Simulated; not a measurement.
**B₂H (doublet): trial inputs and their diagnosis at distance B1–B2 = 2.092 Å**

4 inputs are run for B₂H (doublet) as typed; the log has to tell whether the result can be used and what must change.

Program: an electronic-structure code, Gaussian basis. Level of theory: the settings change from run to run. These are calculated values, not measurements.

13 further runs of the same task are left out: 10 that didn't finish, 3 set aside as unsound or not needed.

## (1) The system

The geometry derives from a PBE0/def2-TZVP stationary point (not a proven minimum). One bond is set to the value named and the two fragments are kept rigid.

3 atoms, charge 0, spin multiplicity 2.

Atoms are counted from 1 here; the program's logs count them from 0.

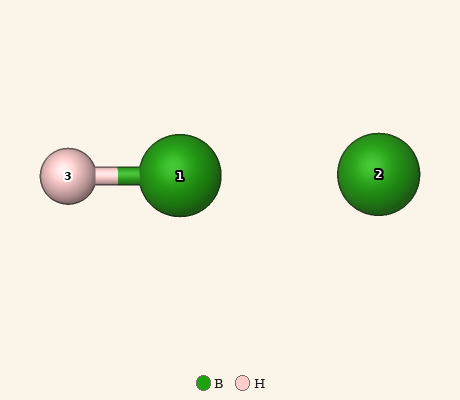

The structure; boron green, hydrogen pink; atoms are numbered from 1 in the order of the file.

## (2) Input 1

File in.yaml:

```yaml
crystal:
  periodic: [false, false, false]
  atoms:
    - {symbol: B, position_ang: [0.000000, 0.000000, 0.304852]}
    - {symbol: B, position_ang: [0.000000, 0.000000, -1.787148]}
    - {symbol: H, position_ang: [0.000000, 0.000000, 1.482296]}
basis:
  gaussian: {orbitals: cc-pVDZ}
correlation: {method: sc_nevpt2, electrons: outside_noble_gas, active_space: {window: {electrons: 3, orbitals: 3}}}
magnetization: {spin_polarized: true, initial_magnetization: 1}
```

The run is started by

```console
$ dft run in.yaml --threads 1 --pin off --events-out ev --progress --plain --max-ram 2393MiB
```

What it wrote:

```text
Error: invalid value for `correlation.active_space`: it starts from restricted Hartree–Fock orbitals; set hamiltonian.xc: hf without magnetization.spin_polarized
```

Run time: 0.03 s. Hardware: 1 thread of Arm Neoverse V1, shared host.

Diagnosis: The run was refused. An active space is asked on unrestricted orbitals. Fix: drop spin_polarized: true.

## (3) Input 2

File in.yaml:

```yaml
crystal:
  periodic: [false, false, false]
  atoms:
    - {symbol: B, position_ang: [0.000000, 0.000000, 0.304852]}
    - {symbol: B, position_ang: [0.000000, 0.000000, -1.787148]}
    - {symbol: H, position_ang: [0.000000, 0.000000, 1.482296]}
basis:
  gaussian: {orbitals: 6-31G}
magnetization: {spin_polarized: false, initial_magnetization: 1}
correlation: {active_space: {ras: {orbitals: [3, 1, 14], electrons: 4, max_holes: 2, max_particles: 2}, fixed_orbitals: true}}
scf: {lower_state_search: off}
output: {forces: true}
```

Launched as before.

What it wrote:

```text
Functional definition: HF
  name "HF"
  cite "Fock, Z. Phys. 61, 126 (1930) doi:10.1007/BF01340294"
  parent pbe
  exchange = exact_x
  correlation = 0
these checks for a lower state are left out or cut short: starts, cluster_reference, orbital_swaps, neighbouring_geometries, increment
284 factors; integrals over basis functions are off by at most 2.5e-4 eV
mean field evaluation 1: about -1351.1692 eV, gradient 8.2e0 eV
mean field evaluation 2: about -1351.1686 eV, gradient 8.2e0 eV
mean field evaluation 4: about -1351.7924 eV, gradient 1.3e0 eV
mean field evaluation 8: about -1351.8753 eV, gradient 1.3e-1 eV
mean field -1351.87580380 eV, -49.6805194553 hartree, gradient 5.6e-6 eV, S^2 0.750000; 0 other end points of the search recorded, 0 dependent functions left out
reference -1351.87580380 eV, -49.6805194553 hartree; 6, 5 occupied and 14, 15 virtual orbitals, 284 factors
Error: 4 electrons in 18 orbitals form no window around the highest filled level of the reference
```

It took 0.09 s on 1 thread of Arm Neoverse V1, shared host.

Diagnosis: The run stopped with an error. The electron count of the restricted space is wrong. To mend it, count the correlated electrons again.

## (4) Input 3

File in.yaml:

```yaml
crystal:
  periodic: [false, false, false]
  atoms:
    - {symbol: B, position_ang: [0.000000, 0.000000, 0.304852]}
    - {symbol: B, position_ang: [0.000000, 0.000000, -1.787148]}
    - {symbol: H, position_ang: [0.000000, 0.000000, 1.482296]}
basis:
  gaussian: {orbitals: cc-pVDZ}
magnetization: {spin_polarized: false, initial_magnetization: 1}
hamiltonian: {xc: r2scan}
correlation: {method: fic_mrcisd_q, electrons: valence, active_space: {window: {electrons: 3, orbitals: 3}}}
```

Launched as before.

What it wrote:

```text
Error: invalid value for `correlation.active_space`: it starts from restricted Hartree–Fock orbitals; set hamiltonian.xc: hf without magnetization.spin_polarized
```

It took 0.03 s on 1 thread of Arm Neoverse V1, shared host.

Diagnosis: The run was refused. An active space is asked on a functional's orbitals. To mend it, start from Hartree-Fock.

## (5) Input 4

File in.yaml:

```yaml
crystal:
  periodic: [false, false, false]
  atoms:
    - {symbol: B, position_ang: [0.000000, 0.000000, 0.304852]}
    - {symbol: B, position_ang: [0.000000, 0.000000, -1.787148]}
    - {symbol: H, position_ang: [0.000000, 0.000000, 1.482296]}
basis:
  gaussian: {orbitals: def2-mTZVP}
magnetization: {spin_polarized: false, initial_magnetization: 1}
correlation: {active_space: {window: {electrons: 3, orbitals: 4}}}
nroots: 3
```

Same command.

What it wrote:

```text
Error: YAML parse error: error: line 11 column 1: unknown field `nroots`, expected one of crystal, accuracy, basis, kpoints, hamiltonian, magnetization, projection, total_charge, correlation, batch, efield, external_charges, scf, relax, neb, saddle, md, ramp, phonons, dielectric, real_time, elastic, magnetic_configurations, gw, evaluate, workflow, output, checkpoint, execution
  --> <input>:11:1
   |
 9 | magnetization: {spin_polarized: false, initial_magnetization: 1}
10 | correlation: {active_space: {window: {electrons: 3, orbitals: 4}}…
11 | nroots: 3
   | ^ unknown field `nroots`, expected one of crystal, accuracy, basis, kpoints, hamiltonian, magnetization, projection, total_charge, correlation, batch, efield, external_charges, scf, relax, neb, saddle, md, ramp, phonons, dielectric, real_time, elastic, magnetic_configurations, gw, evaluate, workflow, output, checkpoint, execution
```

Wall time 0.03 s (1 thread of Arm Neoverse V1, shared host).

**Diagnosis.** The run was refused. The input holds a key that the program doesn't read here. To mend it, remove it or spell it as the reference does.

## (6) Summary

```tsv
input	level	ended	cause	time
1	NEVPT2(3,3)/cc-pVDZ	refused	an active space is asked on unrestricted orbitals	0.03 s
2	CISD/6-31G	stopped by an error	the electron count of the restricted space is wrong	0.09 s
3	MRCISD+Q(3,3)/cc-pVDZ	refused	an active space is asked on a functional's orbitals	0.03 s
4	CASSCF(3,4)/def2-mTZVP	refused	the input holds a key that the program doesn't read here	0.03 s
```

3 refused, 1 stopped by an error.
